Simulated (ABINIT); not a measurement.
## Sb2Au: positron calculation (part 1 of 2)

The run: positron calculation of Sb2Au (Fm-3m, 3 atoms in the cell). Method and program: Kohn-Sham DFT of a periodic cell, PBEsol, JTH PAW PBE v2.0, no spin polarisation (ABINIT 10.8.3).

The structure derives from an entry of the Crystallography Open Database.

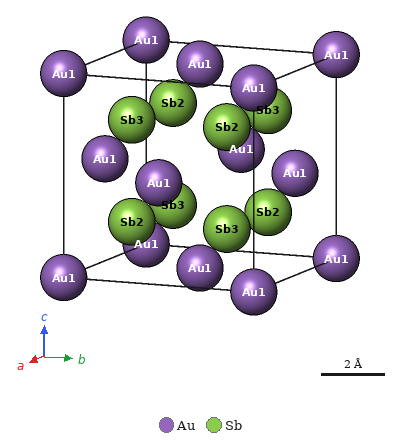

Figure 1. The structure (spheres-only view of the cell 4 times as large as that of the calculation, set on its symmetry axes, seen slightly off an axis; atoms are numbered from 1 in the order of the input). An atom can appear more than once, as a periodic image.

### Input
```
# Datasets
ndtset 2

# Pseudopotentials
pp_dirpath "./"
pseudos "Au.GGA_PBE-JTH.xml, Sb.GGA_PBE-JTH.xml"

# Structure
acell 3*1.0 Angstrom
rprim
     0.0000000000     3.3280000000     3.3280000000
     3.3280000000     0.0000000000     3.3280000000
     3.3280000000     3.3280000000     0.0000000000
ntypat 2
znucl 79 51
natom 3
typat 1 2 2
xred
            0.0            0.0            0.0
            3/4            3/4            3/4
            1/4            1/4            1/4

# Plane-wave basis
ecut 408.170794 eV
pawecutdg 30.0

# Exchange and correlation
ixc -116133

# SCF cycle
nstep 80

# Output
iomode 3
prteig 0
prtebands 0
prtwf 0

# Dataset 1: electrons
kptopt1 1
ngkpt1 5 5 5
nshiftk1 1
shiftk1 0.0 0.0 0.0
nband1 25
occopt1 3
tsmear1 0.05 eV
tolvrs1 1.0e-10
prtden1 1

# Dataset 2: positron in the electrons' density
positron2 1
ixcpositron2 11
getden2 1
kptopt2 0
nkpt2 1
kpt2 0.0 0.0 0.0
nband2 1
occopt2 2
occ2 1.0
posocc2 1.0
toldfe2 1.0e-7
nline2 10
nnsclo2 2
optforces2 0
optstress2 0
prtden2 0
```

Run on 1 thread of Arm Neoverse V1, 24 GiB of memory available, shared host.

Command:
```bash
abinit run.abi > log 2>&1
```

### Log
```
.Version 10.8.3 of ABINIT
 DATASET    1 : space group Fm -3 m (#225); Bravais cF (face-center cubic)
================================================================================
 Values of the parameters that define the memory need for DATASET  1.
     intxc =       0    ionmov =       0      iscf =      17    lmnmax =      18
     lnmax =       6     mgfft =      32  mpssoang =       3    mqgrid =    3001
     natom =       3  nloc_mem =       2    nspden =       1   nspinor =       1
    nsppol =       1      nsym =      48    n1xccc =       1    ntypat =       2
    occopt =       3   xclevel =       2
       mpw =        1389          nfft =       32768          nkpt =          10
 PAW method is used; the additional fine FFT grid is defined by:
   mgfftf=        45    nfftf =     91125
================================================================================
================================================================================

 DATASET    2 : space group Fm -3 m (#225); Bravais cF (face-center cubic)
================================================================================
 Values of the parameters that define the memory need for DATASET  2.
     intxc =       0    ionmov =       0      iscf =      17    lmnmax =      18
     lnmax =       6     mgfft =      32  mpssoang =       3    mqgrid =    3001
     natom =       3  nloc_mem =       2    nspden =       1   nspinor =       1
    nsppol =       1      nsym =      48    n1xccc =       1    ntypat =       2
    occopt =       2   xclevel =       2
       mpw =         706          nfft =       32768          nkpt =           1
 PAW method is used; the additional fine FFT grid is defined by:
   mgfftf=        45    nfftf =     91125
================================================================================
================================================================================

--------------------------------------------------------------------------------
------------- Echo of variables that govern the present computation ------------
--------------------------------------------------------------------------------
 -outvars: echo values of preprocessed input variables --------
            acell      1.8897261259E+00  1.8897261259E+00  1.8897261259E+00 Bohr
              amu      1.96966540E+02  1.21753000E+02
             ecut      1.50000000E+01 Hartree
           getden1          0
           getden2          1
              ixc     -116133
      ixcpositron1          1
      ixcpositron2         11
           jdtset        1    2
           kptopt1          1
           kptopt2          0
         kptrlatt        5    0    0      0    5    0      0    0    5
          kptrlen1     4.44700059E+01
          kptrlen2     3.00000000E+01
            natom           3
            nband1         25
            nband2          1
           ndtset           2
            ngfft          32      32      32
          ngfftdg          45      45      45
             nkpt1         10
             nkpt2          1
            nline1          4
            nline2         10
           nnsclo1          0
           nnsclo2          2
            nstep          80
             nsym          48
           ntypat           2
           occopt1          3
           occopt2          2
        optforces1          2
        optforces2          0
        optstress1          1
        optstress2          0
        pawecutdg      3.00000000E+01 Hartree
         positron1          0
         positron2          1
           prtden1          1
           prtden2          0
        prtebands           0
           prteig           0
            prtwf           0
            rprim      0.0000000000E+00  3.3280000000E+00  3.3280000000E+00
                       3.3280000000E+00  0.0000000000E+00  3.3280000000E+00
                       3.3280000000E+00  3.3280000000E+00  0.0000000000E+00
           shiftk1     0.00000000E+00  0.00000000E+00  0.00000000E+00
           shiftk2     5.00000000E-01  5.00000000E-01  5.00000000E-01
          spgroup         225
           toldfe1     0.00000000E+00 Hartree
           toldfe2     1.00000000E-07 Hartree
           tolvrs1     1.00000000E-10
           tolvrs2     0.00000000E+00
           tsmear1     1.83746611E-03 Hartree
           tsmear2     1.00000000E-02 Hartree
            typat      1  2  2
           useylm           1
           xangst      0.0000000000E+00  0.0000000000E+00  0.0000000000E+00
                       4.9920000000E+00  4.9920000000E+00  4.9920000000E+00
                       1.6640000000E+00  1.6640000000E+00  1.6640000000E+00
            xcart      0.0000000000E+00  0.0000000000E+00  0.0000000000E+00
                       9.4335128205E+00  9.4335128205E+00  9.4335128205E+00
                       3.1445042735E+00  3.1445042735E+00  3.1445042735E+00
             xred      0.0000000000E+00  0.0000000000E+00  0.0000000000E+00
                       7.5000000000E-01  7.5000000000E-01  7.5000000000E-01
                       2.5000000000E-01  2.5000000000E-01  2.5000000000E-01
            znucl       79.00000   51.00000

================================================================================

 chkinp: Checking input parameters for consistency, jdtset=   1.

 chkinp: Checking input parameters for consistency, jdtset=   2.

================================================================================
== DATASET  1 ==================================================================

--- !DatasetInfo
iteration_state: {dtset: 1, }
dimensions: {natom: 3, nkpt: 10, mband: 25, nsppol: 1, nspinor: 1, nspden: 1, mpw: 1389, }
cutoff_energies: {ecut:  15.0, pawecutdg:  30.0, }
electrons: {nelect:   4.10000000E+01, charge:   0.00000000E+00, occopt:   3.00000000E+00, tsmear:   1.83746611E-03, }
meta: {optdriver: 0, ionmov: 0, optcell: 0, iscf: 17, paral_kgb: 0, }
...

 Real(R)+Recip(G) space primitive vectors, cartesian coordinates (Bohr,Bohr^-1):
 R(1)=  0.0000000  6.2890085  6.2890085  G(1)= -0.0795038  0.0795038  0.0795038
 R(2)=  6.2890085  0.0000000  6.2890085  G(2)=  0.0795038 -0.0795038  0.0795038
 R(3)=  6.2890085  6.2890085  0.0000000  G(3)=  0.0795038  0.0795038 -0.0795038
 Unit cell volume ucvol=  4.9748106E+02 bohr^3
 Angles (23,13,12)=  6.00000000E+01  6.00000000E+01  6.00000000E+01 degrees

 Coarse grid specifications (used for wave-functions):

 getcut: wavevector=  0.0000  0.0000  0.0000  ngfft=  32  32  32
         ecut(hartree)=     15.000   => boxcut(ratio)=   2.06368

 Fine grid specifications (used for densities):

 getcut: wavevector=  0.0000  0.0000  0.0000  ngfft=  45  45  45
         ecut(hartree)=     30.000   => boxcut(ratio)=   2.00646

--- Pseudopotential description ------------------------------------------------
- pspini: atom type   1  psp file is ./Au.GGA_PBE-JTH.xml
 Pseudopotential format is: paw10
 basis_size (lnmax)=  6 (lmn_size= 18), orbitals=   0   0   1   1   2   2
 Spheres core radius: rc_sph= 2.50869560
 Shapefunction is SIN type: shapef(r)=[sin(pi*r/rshp)/(pi*r/rshp)]**2
 Radius for shape functions =  2.26305713
 Compensation charge density is not taken into account in XC energy/potential

- pspini: atom type   2  psp file is ./Sb.GGA_PBE-JTH.xml
 Pseudopotential format is: paw10
 basis_size (lnmax)=  6 (lmn_size= 18), orbitals=   0   0   1   1   2   2
 Spheres core radius: rc_sph= 2.40089151
 Shapefunction is BESSEL type: shapef(r,l)=aa(1,l)*jl(q(1,l)*r)+aa(2,l)*jl(q(2,l)*r)
 Radius for shape functions =  2.00542650
 Compensation charge density is not taken into account in XC energy/potential

   3.54115921E+03                                ecore*ucvol(ha*bohr**3)
--------------------------------------------------------------------------------

================================================================================

--- !BeginCycle
iteration_state: {dtset: 1, }
solver: {iscf: 17, nstep: 80, nline: 4, wfoptalg: 10, }
tolerances: {tolvrs: 1.00E-10, }
...

     iter   Etot(hartree)      deltaE(h)  residm     nres2
 ETOT  1  -197.97123572531    -1.980E+02 4.902E+00 1.733E+01
 ETOT  2  -199.59606119879    -1.625E+00 2.104E-02 1.987E+01
 ETOT  3  -199.42276542851     1.733E-01 8.037E-03 5.616E+00
 ETOT  4  -199.40961430068     1.315E-02 2.760E-03 5.357E-01
 ETOT  5  -199.41430064589    -4.686E-03 1.262E-03 7.548E-02
 ETOT  6  -199.41723401364    -2.933E-03 3.733E-04 2.846E-01
 ETOT  7  -199.41603405163     1.200E-03 1.078E-04 6.319E-02
 ETOT  8  -199.41593976778     9.428E-05 7.304E-05 2.677E-02
 ETOT  9  -199.41592016988     1.960E-05 2.192E-05 2.015E-03
 ETOT 10  -199.41592204449    -1.875E-06 1.429E-05 5.280E-03
 ETOT 11  -199.41592171058     3.339E-07 5.671E-06 4.441E-03
 ETOT 12  -199.41591695425     4.756E-06 3.188E-06 2.997E-04
 ETOT 13  -199.41591925965    -2.305E-06 1.214E-06 1.110E-04
 ETOT 14  -199.41591914160     1.181E-07 7.497E-07 3.200E-05
 ETOT 15  -199.41591904979     9.181E-08 2.855E-07 9.503E-06
 ETOT 16  -199.41591907471    -2.492E-08 1.767E-07 5.296E-06
 ETOT 17  -199.41591906280     1.191E-08 7.274E-08 6.883E-07
 ETOT 18  -199.41591906940    -6.600E-09 4.402E-08 2.243E-06
 ETOT 19  -199.41591906590     3.504E-09 1.823E-08 1.463E-07
 ETOT 20  -199.41591906612    -2.216E-10 1.118E-08 2.116E-09
 ETOT 21  -199.41591906638    -2.590E-10 4.716E-09 1.495E-10
 ETOT 22  -199.41591906639    -1.242E-11 2.862E-09 1.571E-09
 ETOT 23  -199.41591906640    -8.299E-12 1.203E-09 3.020E-09
 ETOT 24  -199.41591906639     2.274E-12 7.822E-10 1.705E-09
 ETOT 25  -199.41591906639     6.253E-12 3.082E-10 3.677E-10
 ETOT 26  -199.41591906639     2.302E-12 2.233E-10 4.758E-12

 At SCF step   26       nres2   =  4.76E-12 < tolvrs=  1.00E-10 =>converged.

 Cartesian components of stress tensor (hartree/bohr^3)
  sigma(1 1)= -1.85825382E-04  sigma(3 2)=  0.00000000E+00
  sigma(2 2)= -1.85825382E-04  sigma(3 1)=  0.00000000E+00
  sigma(3 3)= -1.85825382E-04  sigma(2 1)=  0.00000000E+00

--- !ResultsGS
iteration_state: {dtset: 1, }
comment   : Summary of ground state results
lattice_vectors:
- [  0.0000000,   6.2890085,   6.2890085, ]
- [  6.2890085,   0.0000000,   6.2890085, ]
- [  6.2890085,   6.2890085,   0.0000000, ]
lattice_lengths: [   8.89400,    8.89400,    8.89400, ]
lattice_angles: [ 60.000,  60.000,  60.000, ] # degrees, (23, 13, 12)
lattice_volume:   4.9748106E+02
convergence: {deltae:  2.302E-12, res2:  4.758E-12, residm:  2.233E-10, diffor: null, }
etotal    :  -1.99415919E+02
entropy   :   0.00000000E+00
fermie    :   2.91787369E-01
cartesian_stress_tensor: # hartree/bohr^3
- [ -1.85825382E-04,   0.00000000E+00,   0.00000000E+00, ]
- [  0.00000000E+00,  -1.85825382E-04,   0.00000000E+00, ]
- [  0.00000000E+00,   0.00000000E+00,  -1.85825382E-04, ]
pressure_GPa:   5.4672E+00
xred      :
- [  0.0000E+00,   0.0000E+00,   0.0000E+00, Au]
- [  7.5000E-01,   7.5000E-01,   7.5000E-01, Sb]
- [  2.5000E-01,   2.5000E-01,   2.5000E-01, Sb]
cartesian_forces: # hartree/bohr
- [ -2.78744133E-31,   1.11497653E-31,   2.78744133E-31, ]
- [  5.57488266E-32,   1.11497653E-31,  -5.57488266E-32, ]
- [  2.22995306E-31,  -2.22995306E-31,  -2.22995306E-31, ]
force_length_stats: {min:   1.36556179E-31, max:   4.09668537E-31, mean:   3.10821305E-31, }
...

 Integrated electronic density in atomic spheres:
 ------------------------------------------------
 Atom  Sphere_radius  Integrated_density
    1        2.50870          9.54735821
    2        2.40089         12.44537924
    3        2.40089         12.44537924

================================================================================

 ----iterations are completed or convergence reached----
```

Time and hardware: the ABINIT run behind this (3 atoms in its input) took 32 s of wall time on one thread of Arm Neoverse V1. The machine was shared with other jobs, which can slow a run.
